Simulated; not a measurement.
# How much light AgBr reflects

AgBr (space group Fm3̄m, No. 225); a = 5.740 Å. The run used PBE, for independent particles, on a mesh of 8 × 8 × 8 k-points, with Gaussian lines of 0.17 eV full width. The curve follows from the dielectric function.

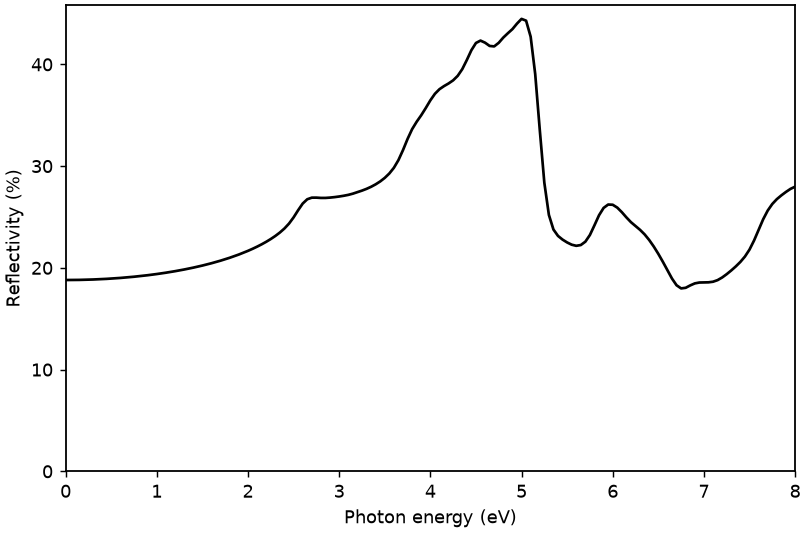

At normal incidence a surface in air reflects 21.7 % of light of 2.0 eV.

Weak waves in the curves can still stem from the k-mesh. Excitons are missing, so measured absorption is stronger near its onset. Local fields are left out too. The smallest gap of all, 0.75 eV on the mesh, is indirect; the weak absorption that sets in there needs phonons and is missing here. PBE as a rule gives too small gaps, so direct absorption probably starts at a higher energy in the real crystal.

Values given without a source come from calculations.

Run time: 4.3 s on 4 threads of Intel Xeon Platinum 8375C at 2.90GHz (Ice Lake), shared host (SCF and optical response, PBE, AgBr, 2 atoms, k-mesh 7×7×7, cutoff 420 eV, dense mesh 8×8×8).
